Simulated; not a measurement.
# ZnAg: 7 runs along one coordinate

System: ZnAg (Pm-3m, 2 atoms in the cell).
Method: DFT, PBEsol, PAW with the program's default frozen-core files, scalar-relativistic; elastic constants from stresses of strained cells, no spin polarisation.

The 7 runs differ only in the geometry, by an even scaling of the cell at fixed fractional positions. The structure derives from an entry of the Crystallography Open Database.

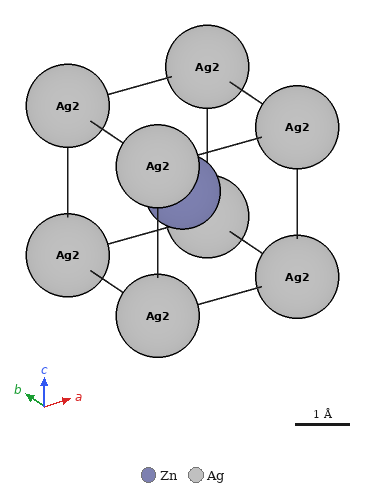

Figure 1. The structure of run 4 (spheres-only view of the cell of the calculation, seen at an oblique angle; atoms are numbered from 1 in the order of the input).

## Input of run 4
```yaml
crystal:
  lattice:
    - [3.08417576749, 0.0, 0.0]
    - [0.0, 3.08417576749, 0.0]
    - [0.0, 0.0, 3.08417576749]
  atoms:
    - { symbol: Zn, position: [0.5, 0.5, 0.5] }
    - { symbol: Ag, position: [0.0, 0.0, 0.0] }
kpoints:
  mp_grid: { grid: [16, 16, 16] }
scf:
  occupations: { method: fermi_dirac, width: 0.05 }
hamiltonian:
  xc: pbesol
  pseudopotentials: { kind: paw }
elastic:
  mode: relaxed_ion
  stencil: two_point
  amplitude: 0.005
```

Command:
```bash
dft run input.yaml --threads 1 --pin off --max-ram 3072MiB --backend cpu --events-out ev --progress --plain --runs-dir out
```

Run 3 differs from it as follows:
```diff
-    - [3.08417576749, 0.0, 0.0]
-    - [0.0, 3.08417576749, 0.0]
-    - [0.0, 0.0, 3.08417576749]
+    - [3.06289526739, 0.0, 0.0]
+    - [0.0, 3.06289526739, 0.0]
+    - [0.0, 0.0, 3.06289526739]
```

## Results, with one run withheld

| run | volume per atom (Å³) | free energy per atom, from the lowest run given (meV) | pressure (GPa) |
| --- | --- | --- | --- |
| 1 | 13.710 | 60.39 | 14.99 |
| 2 | 14.102 | 30.06 | 9.97 |
| 3 | 14.367 | ? | ? |
| 4 | 14.669 | 5.74 | 4.01 |
| 5 | 14.896 | 1.51 | 1.99 |
| 6 | 15.016 | 0.39 | 1.00 |
| 7 | 15.143 | 0.00 | 0.01 |

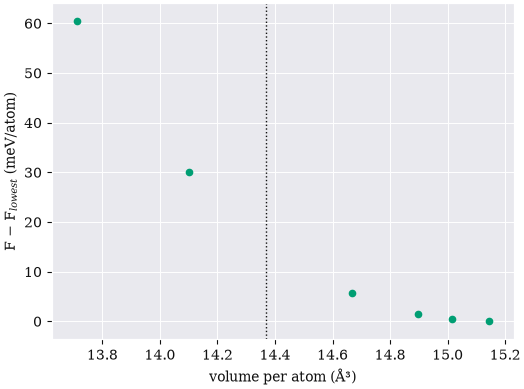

Figure 2. Free energy per atom of the runs given; the dotted line marks run 3.

Fit the runs given and predict run 3.

A cubic polynomial in V^(−2/3) (the Birch–Murnaghan form), fitted to the 6 runs given, misses them by under 0.01 meV per atom. With x = V^(−2/3) − 0.16760 Å⁻², it reads F = 8.3754 + 3999.2 x + 4.8454e+05 x² + 1.7037e+06 x³ (meV per atom). At run 3 it gives 16.07 meV per atom, and the run itself gives 16.05. The slope of the fit gives a pressure −dF/dV of 7.01 GPa there, and the run prints 7.00 GPa. The fit has no minimum inside this range.

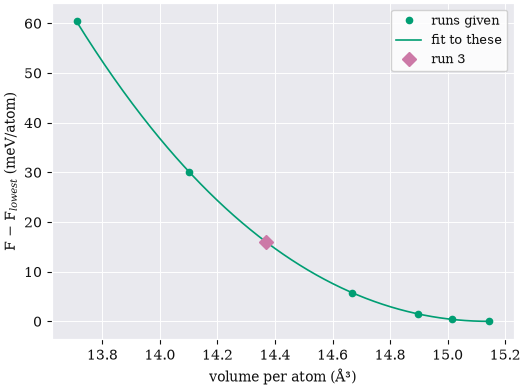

Figure 3. The fit and the withheld run.

## Output, shortened to warnings, some set-up lines, iterations and results (run 3)
```
Basis set: ecut = 420 eV, 587 PW (Γ), exchange–correlation on 48×48×48 points (8 copies of the dense FFT grid, shifted against one another)
Symmetry: 48 space group operations
k-points: 165 of 4096
Initial density: superposition of atomic densities (neutral atoms: chi_scale 0, normalization atom), corrected by the library's trained network
[...]
SCF iter   1: F=—  HF=-10803.257441 eV  |F-HF|=—  |Δ(HF+E_count)|=         —  Δρ=8.61e-3  dr2=1.80e-2  ethr=1.77e-3  ⟨swp⟩=5.5  Hψ=13988  notcnv=0
SCF iter   2: F=—  HF=-10803.253167 eV  |F-HF|=—  |Δ(HF+E_count)|=   4.27e-3  Δρ=1.94e-3  dr2=1.03e-3  ethr=5.79e-5  ⟨swp⟩=2.9  Hψ=7589  notcnv=0  defer=50
SCF iter   3: F=—  HF=-10803.252990 eV  |F-HF|=—  |Δ(HF+E_count)|=   1.78e-4  Δρ=1.83e-3  dr2=5.61e-4  ethr=3.33e-6  ⟨swp⟩=2.0  Hψ=5154  notcnv=0  defer=50
SCF iter   4: F=—  HF=-10803.252845 eV  |F-HF|=—  |Δ(HF+E_count)|=   1.44e-4  Δρ=3.98e-4  dr2=1.30e-5  ethr=1.81e-6  ⟨swp⟩=2.0  Hψ=5040  notcnv=0  defer=50
SCF iter   5: F=—  HF=-10803.252847 eV  |F-HF|=—  |Δ(HF+E_count)|=   1.90e-6  Δρ=1.42e-4  dr2=1.52e-6  ethr=4.19e-8  ⟨swp⟩=2.0  Hψ=5495  notcnv=0  defer=50
[... 35 lines ...]
SCF iter   4: F=—  HF=-10803.252691 eV  |F-HF|=—  |Δ(HF+E_count)|=   4.05e-9  Δρ=4.80e-7  dr2=1.43e-11  ethr=4.78e-11  ⟨swp⟩=2.0  Hψ=20225  notcnv=0  defer=152
SCF iter   5: F=—  HF=-10803.252691 eV  |F-HF|=—  |Δ(HF+E_count)|=  2.55e-11  Δρ=6.70e-8  dr2=5.59e-13  ethr=4.60e-14 (applied; sched 1.00e-12)  ⟨swp⟩=2.0  Hψ=22842  notcnv=0 …
SCF iter   6: F=—  HF=-10803.252691 eV  |F-HF|=—  |Δ(HF+E_count)|=  1.82e-12  Δρ=3.12e-8  dr2=1.55e-13  ethr=1.00e-12  ⟨swp⟩=4.0  Hψ=46207  notcnv=0
SCF iter   7: F=-10803.252691 eV  HF=-10803.252691 eV  |F-HF|=1.82e-12  |Δ(HF+E_count)|=  1.82e-12  Δρ=8.98e-9  dr2=9.01e-15  ethr=1.00e-12  ⟨swp⟩=4.0  Hψ=42968  notcnv=0
SCF 5 converged in 7 iterations: F = -10803.252691 eV  dr2 = 9.01e-15
SCF converged after 9 iterations
Free energy (F): -10803.252850 eV
Harris-Foulkes:  -10803.252850 eV  (|F-HF|=3.64e-12)
Internal energy: -10803.248252 eV  (E = F + TS)
E sigma→0 (E₀):  -10803.250551 eV
Entropy (-TS):   -0.004598 eV (-2.299 meV/atom)
Fermi energy:    16.721412 eV
--- Per-component energies (eV) ---
  E_band       = -147.885707
  E_kinetic    = 660.529476
  E_local      = -3564.181168  (includes V_loc(G=0)·N_el)
  E_nonlocal   = 694.073173
  E_hartree    = 1576.662759
  E_xc         = -321.640400
  E_vxc        = -289.897248  (∫ρ·V_xc dr)
  E_paw        = -5622.109307  (= ΣΔE_a)
  E_vpaw       = -801.735424  (= ΣTr[D̂ρ^β])
  E_aug_tail   = -0.000044  (compensation charges beyond the density's cutoff)
  E_ewald      = -4227.702835
  E_core_change = 1.120094  (= ΣΔE_core)
  E_smearing   = -0.004598  (= −TS)
  E_closure    = 0.000000  (closes the sum)
  Σ components = -10803.252850   (vs F -10803.252850, Δ=0.00e0)
--- Forces (eV/Å), atoms counted from 1 ---
  atom   1  Zn     0.00000000    -0.00000000    -0.00000000
  atom   2  Ag    -0.00000000    -0.00000000    -0.00000000
  max |Σ_I F_I| component: 1.67e-29 eV/Å
--- Stress (GPa, compression-positive) ---
        7.001841       0.000000       0.000000
        0.000000       7.001841       0.000000
        0.000000       0.000000       7.001841
  P = ⅓ Tr σ = 7.0018 GPa (70.018 kbar)
--- Elastic constants: 2 strain directions × 2 members + reference (group order 48) ---
  dense FFT box of the reference and of every strained cell: 24×24×24
  strains applied: 11, 23; error gains: componentwise 1.00 (the most a stress slope's error grows in a printed constant), spectral 1.73 (1 for all six strains in a standard setting)
  C = ∂σ_k/∂η_j (tension-positive GPa; Voigt order 11 22 33 23 13 12):
       157.430    149.112    149.112     -0.000     -0.000     -0.000
       149.112    157.430    149.112     -0.000     -0.000     -0.000
       149.112    149.112    157.430     -0.000     -0.000     -0.000
        -0.000     -0.000      0.000     65.940     -0.000      0.000
        -0.000     -0.000      0.000      0.000     65.940      0.000
         0.000     -0.000     -0.000      0.000      0.000     65.940
  reference stress σ⁰ (GPa):     -7.002     -7.002     -7.002     -0.000     -0.000     -0.000
  C* (energy form; C + prestress term) asymmetry max|C*_kj − C*_jk| = 5.684e-14 GPa — a small one proves nothing (zero by symmetry where the batch's group is 432, −43m or m−3m); a large one is finite-difference/SCF noise where every solve meets its electron count
  moduli (Voigt/Reuss/Hill, GPa): K = 151.88/151.88/151.88   G = 41.23/9.50/25.36   E = 72.08   ν = 0.421
  mechanically stable: yes (min eigenvalue of sym C = 8.32 GPa)
[...]
```

Run times: 7 timed runs behind this (PBEsol elastic-constant; inputs of 2 atoms) took 48 to 53 s of wall time each (median 48 s), on one thread of Intel Xeon Platinum 8488C (Sapphire Rapids). The hosts were shared, and the program was a development build.
